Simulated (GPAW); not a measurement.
## A GW run on KCl (Sylvite) in GPAW, with inputs changed

A base run on KCl (Sylvite), then changed inputs.

Main program and level: GPAW 26.7.0; PBE and many-body steps on it, plane waves.

## 1. The starting structure

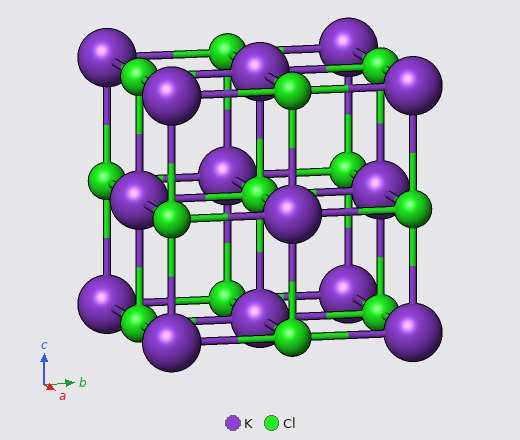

The cell as given, slightly off an axis (potassium purple, chlorine green). This picture shows the conventional cell, with its axes. Some periodic images of atoms are drawn too.

As a file:

```cif
data_structure
_symmetry_space_group_name_H-M 'P 1'
_symmetry_Int_Tables_number 1
_cell_length_a 4.4498
_cell_length_b 4.4498
_cell_length_c 4.4498
_cell_angle_alpha 60.000
_cell_angle_beta 60.000
_cell_angle_gamma 60.000
_cell_volume 62.30
loop_
_atom_site_label
_atom_site_type_symbol
_atom_site_fract_x
_atom_site_fract_y
_atom_site_fract_z
_atom_site_occupancy
K1 K 0.00000 0.00000 0.00000 1
Cl2 Cl 0.50000 0.50000 0.50000 1
```

The cell and positions come from the Crystallography Open Database and are kept as given unless a step says otherwise.

## 2. Base

This step: GPAW 26.7.0; G0W0 on PBE, plane waves, PAW.

G0W0 replaces the xc potential by the self-energy, built once from these orbitals. Only a window of levels is corrected, while the sums run over the empty bands that the input names.

The input, run.py:

```python
import json
import numpy as np
from gpaw.mpi import world
from gpaw.response.g0w0 import G0W0

gw = G0W0('full.gpw',
    filename='gw',
    kpts=[0],
    bands=(6, 10),
    ecut=150,
    nbands=259,
    integrate_gamma='WS',
    mpa={'npoles': 4, 'wrange': [0, 40], 'varpi': 20.0, 'eta0': 0.01, 'eta_rest': 1.0, 'alpha': 1})
gw.calculate()
res = {mode: {k: v for k, v in r.items() if k != 'sigma_eskwn'}
       for mode, r in gw.all_results.items()}

if world.rank == 0:
    with open('result.json', 'w') as f:
        json.dump(res, f, default=lambda x: x.tolist())
```

Command:

```
$ mpirun -n 4 gpaw python run.py
```

Numbers of over 12 decimals in the logs are rounded to 6 here.

The program printed:

```text
Using integrator: PointIntegrator
FrequencyGridDescriptor(from 0.000+0.010j to 40.000+20.000j eV, 8 points)
Nonperiodic BCs:  [False False False]
Using integrator: PointIntegrator
FrequencyGridDescriptor(from 0.000+0.010j to 40.000+20.000j eV, 8 points)
Nonperiodic BCs:  [False False False]
  ___  _ _ _
 |   || | | |
 | | || | | |
 |__ ||_____|
 |___|

BZ k-points: Symmetries present (total): 48

  [... matrices ...]
64 k-points: 4 x 4 x 4 Monkhorst-Pack grid + [1/8,1/8,1/8]
8 k-points in the irreducible part of the Brillouin zone
       k-points in crystal coordinates                weights
   0:     0.00000000    0.00000000    0.00000000          1/64
   1:     0.25000000    0.25000000    0.00000000          6/64
   2:     0.25000000    0.25000000    0.25000000          8/64
   3:     0.50000000    0.25000000   -0.25000000          6/64
   4:     0.50000000    0.25000000    0.25000000         12/64
   5:     0.50000000    0.50000000    0.00000000          3/64
   6:     0.50000000    0.50000000    0.25000000         24/64
   7:     0.50000000    0.50000000    0.50000000          4/64

Distributing spins, k-points and bands (1 x 1 x 4) over 4 processes
Number of blocks: 1

Quasi particle states:
k-points (IBZ indices): [0]
Band range: (6, 10)
  [... matrices ...]
Computational parameters:
Plane wave cut-off: 150 eV
Number of bands: 259
Coulomb cutoff: None
Broadening: 0.1 eV

fxc modes: GW
Kernel: RPA
Using multipole approximation:
  Number of poles: 4
  Energy range: Re(E[-1]) = 1.470 Hartree
  Imaginary range: Im(E[-1]) = 0.735 Hartree
  Imaginary shift: Im(E[1]) = 0.037 Hartree
  Imaginary Origin shift: Im(E[0])= 0.000 Hartree
Summing all q:

Calculating screened Coulomb potential
No Coulomb truncation
FrequencyGridDescriptor(from 0.000+0.010j to 40.000+20.000j eV, 8 points)
Removing empty qpoint cache files...

Calculating chi0 body with:
    Ground state adapter containing:
    Number of spins: 1
    Number of kpoints: 64
    Number of irreducible kpoints: 8
    Number of completely occupied states: 8
    Number of partially occupied states: 8
    Occupied states memory: 1.6875 M / cpu

    Linear response parametrization:
    q_c: [0.0, 0.0, 0.0]
    Number of frequency points: 8
    Planewave cutoff: 150.0
    Number of bands: 259
    Number of planewaves: 259
    Broadening (eta): 1e-06
    comm.size: 4
    kncomm.size: 4
    blockcomm.size: 1

    Memory estimate of potentially large arrays:
        chi0_wGG: 8.188599 M / cpu
Integrating chi0 body.

Symmetries of q_c:
    Direct symmetries (Uq -> q): 48
    Indirect symmetries (TUq -> q): 0
In total 48 allowed symmetries.

  [... matrices ...]
8 groups of equivalent kpoints. 87.5% reduction.

Integral kind: response function
Integrating chi0 head and wings.

Symmetries of q_c:
    Direct symmetries (Uq -> q): 48
    Indirect symmetries (TUq -> q): 0
In total 48 allowed symmetries.

  [... matrices ...]
8 groups of equivalent kpoints. 87.5% reduction.

Integral kind: response function wings

Calculating chi0 body with:
    Ground state adapter containing:
    Number of spins: 1
    Number of kpoints: 64
    Number of irreducible kpoints: 8
    Number of completely occupied states: 8
    Number of partially occupied states: 8
    Occupied states memory: 1.6875 M / cpu

    Linear response parametrization:
[... the further q-points ...]

Results:
f:      Occupation numbers
eps:     KS-eigenvalues [eV]
vxc:     KS vxc [eV]
exx:     Exact exchange [eV]
sigma:   Self-energies [eV]
dsigma:  Self-energy derivatives
Z:       Renormalization factors
qp:      QP-energies [eV]

k-point 0 (0): (0.000, 0.000, 0.000)                GW
band       f     eps     vxc     exx   sigma  dsigma       Z      qp
                                                                   GW
   6   1.000  -0.329 -16.355 -20.768   1.834  -0.252   0.798  -2.388
   7   1.000  -0.329 -16.355 -20.768   1.834  -0.252   0.798  -2.388
   8   0.000   4.865  -7.907  -4.229  -2.887  -0.150   0.869   5.552
   9   0.000   8.030  -9.268  -4.312  -3.019  -0.162   0.860   9.697
```

It took 4.9 min on 4 MPI ranks of Intel Xeon Platinum 8259CL at 2.50GHz (Skylake/Cascade Lake), shared host; peak memory 1.5 GiB.

This step gave:

```yaml
g0w0_gap_on_the_points_computed: 7.940 eV
least_direct_g0w0_gap_on_the_computed_points: 7.940 eV
z_at_the_valence_top: 0.7985
z_at_the_conduction_bottom: 0.8693
starting_gap_on_the_mesh: 5.194 eV
k_of_the_valence_top: 0, 0, 0
k_of_the_conduction_bottom: 0, 0, 0
```

The gap on the mesh goes from 5.19 eV to 7.94 eV, a correction of +2.75 eV.

## 3. Number of poles

Changes to run.py since step 2:

```diff
@@ -12,3 +12,3 @@
     integrate_gamma='WS',
-    mpa={'npoles': 4, 'wrange': [0, 40], 'varpi': 20.0, 'eta0': 0.01, 'eta_rest': 1.0, 'alpha': 1})
+    mpa={'npoles': 6, 'wrange': [0, 60], 'varpi': 20.0, 'eta0': 0.01, 'eta_rest': 1.0, 'alpha': 1})
 gw.calculate()
```

Command:

```
$ mpirun -n 4 gpaw python run.py
```

The program printed:

```text
Using integrator: PointIntegrator
FrequencyGridDescriptor(from 0.000+0.010j to 60.000+20.000j eV, 12 points)
Nonperiodic BCs:  [False False False]
Using integrator: PointIntegrator
FrequencyGridDescriptor(from 0.000+0.010j to 60.000+20.000j eV, 12 points)
Nonperiodic BCs:  [False False False]
  ___  _ _ _
 |   || | | |
 | | || | | |
 |__ ||_____|
 |___|

BZ k-points: Symmetries present (total): 48

  [... matrices ...]
64 k-points: 4 x 4 x 4 Monkhorst-Pack grid + [1/8,1/8,1/8]
8 k-points in the irreducible part of the Brillouin zone
       k-points in crystal coordinates                weights
   0:     0.00000000    0.00000000    0.00000000          1/64
   1:     0.25000000    0.25000000    0.00000000          6/64
   2:     0.25000000    0.25000000    0.25000000          8/64
[...]
6:     0.50000000    0.50000000    0.25000000         24/64
   7:     0.50000000    0.50000000    0.50000000          4/64

Distributing spins, k-points and bands (1 x 1 x 4) over 4 processes
Number of blocks: 1

Quasi particle states:
k-points (IBZ indices): [0]
Band range: (6, 10)
  [... matrices ...]
Computational parameters:
Plane wave cut-off: 150 eV
Number of bands: 259
Coulomb cutoff: None
Broadening: 0.1 eV

fxc modes: GW
Kernel: RPA
Using multipole approximation:
  Number of poles: 6
  Energy range: Re(E[-1]) = 2.205 Hartree
  Imaginary range: Im(E[-1]) = 0.735 Hartree
  Imaginary shift: Im(E[1]) = 0.037 Hartree
  Imaginary Origin shift: Im(E[0])= 0.000 Hartree
Summing all q:

Calculating screened Coulomb potential
No Coulomb truncation
FrequencyGridDescriptor(from 0.000+0.010j to 60.000+20.000j eV, 12 points)
Removing empty qpoint cache files...

Calculating chi0 body with:
    Ground state adapter containing:
    Number of spins: 1
    Number of kpoints: 64
    Number of irreducible kpoints: 8
    Number of completely occupied states: 8
    Number of partially occupied states: 8
    Occupied states memory: 1.6875 M / cpu

    Linear response parametrization:
    q_c: [0.0, 0.0, 0.0]
    Number of frequency points: 12
    Planewave cutoff: 150.0
    Number of bands: 259
    Number of planewaves: 259
    Broadening (eta): 1e-06
    comm.size: 4
    kncomm.size: 4
    blockcomm.size: 1

    Memory estimate of potentially large arrays:
        chi0_wGG: 12.282898 M / cpu
Integrating chi0 body.

Symmetries of q_c:
    Direct symmetries (Uq -> q): 48
    Indirect symmetries (TUq -> q): 0
In total 48 allowed symmetries.

  [... matrices ...]
8 groups of equivalent kpoints. 87.5% reduction.

Integral kind: response function
Integrating chi0 head and wings.

Symmetries of q_c:
    Direct symmetries (Uq -> q): 48
    Indirect symmetries (TUq -> q): 0
In total 48 allowed symmetries.

  [... matrices ...]
8 groups of equivalent kpoints. 87.5% reduction.

Integral kind: response function wings

Calculating chi0 body with:
    Ground state adapter containing:
    Number of spins: 1
    Number of kpoints: 64
    Number of irreducible kpoints: 8
    Number of completely occupied states: 8
    Number of partially occupied states: 8
    Occupied states memory: 1.6875 M / cpu

    Linear response parametrization:
[... the further q-points ...]

Results:
f:      Occupation numbers
eps:     KS-eigenvalues [eV]
vxc:     KS vxc [eV]
exx:     Exact exchange [eV]
sigma:   Self-energies [eV]
dsigma:  Self-energy derivatives
Z:       Renormalization factors
qp:      QP-energies [eV]

k-point 0 (0): (0.000, 0.000, 0.000)                GW
band       f     eps     vxc     exx   sigma  dsigma       Z      qp
                                                                   GW
   6   1.000  -0.329 -16.355 -20.768   1.737  -0.251   0.799  -2.468
   7   1.000  -0.329 -16.355 -20.768   1.737  -0.251   0.799  -2.467
   8   0.000   4.865  -7.907  -4.229  -2.907  -0.152   0.868   5.534
   9   0.000   8.030  -9.268  -4.312  -3.067  -0.164   0.859   9.653
```

It took 4.9 min on 4 MPI ranks; peak memory 2 GiB.

Numbers from this step:

```yaml
g0w0_gap_on_the_points_computed: 8.001 eV
least_direct_g0w0_gap_on_the_computed_points: 8.001 eV
z_at_the_valence_top: 0.7994
z_at_the_conduction_bottom: 0.8679
starting_gap_on_the_mesh: 5.194 eV
k_of_the_valence_top: 0, 0, 0
k_of_the_conduction_bottom: 0, 0, 0
```

Against G0W0 in GPAW (4×4×4 mesh, 259 bands, screening to 150 eV, multipole), the gap moves by +0.061 eV.

## 4. The runs together

Times are wall times on 4 MPI ranks of Intel Xeon Platinum 8259CL at 2.50GHz (Skylake/Cascade Lake), shared host, good to a factor of about two.

| run | mesh | bands | screening cutoff (eV) | DFT gap (eV) | gap on the mesh (eV) | direct (eV) | time |
| --- | --- | --- | --- | --- | --- | --- | --- |
| base | 4×4×4 | 259 | 150 | 5.194 | 7.940 | 7.940 | 4.9 min |
| number of poles | 4×4×4 | 259 | 150 | 5.194 | 8.001 | 8.001 | 4.9 min |

## 5. Outcome

```json
{"base": "7.940 eV", "number of poles": "8.001 eV", "known limits": "not at the basis limit"}
```

What this shows: Number of poles: +0.061 eV against base. Bands and cutoff are finite, so the gap is not at the basis limit. The miss can reach some tenths of an eV and take either sign; the mesh is an error of its own. These stock PAW sets were not made for GW. In the G0W0 runs levels were corrected at 1 k point alone, so a gap called «on the mesh» is the least over those, and an edge elsewhere would be missed.

[Paths, hosts, dates, memory and timing lines, banners, echoed tables and standing remarks are left out of the program output.]

[Logs are printed without paths, hosts, clocks, repeated set-up lines and the standing remarks that a program may print on its own settings, such as how far it seeks lower states.]

[Runs of the session that timed out or met a known fault of the program may be left out.]

[Hosts, paths, dates, database ids (printed as entryN), source tags and the programs' standing remarks are cut or masked in the printed files.]
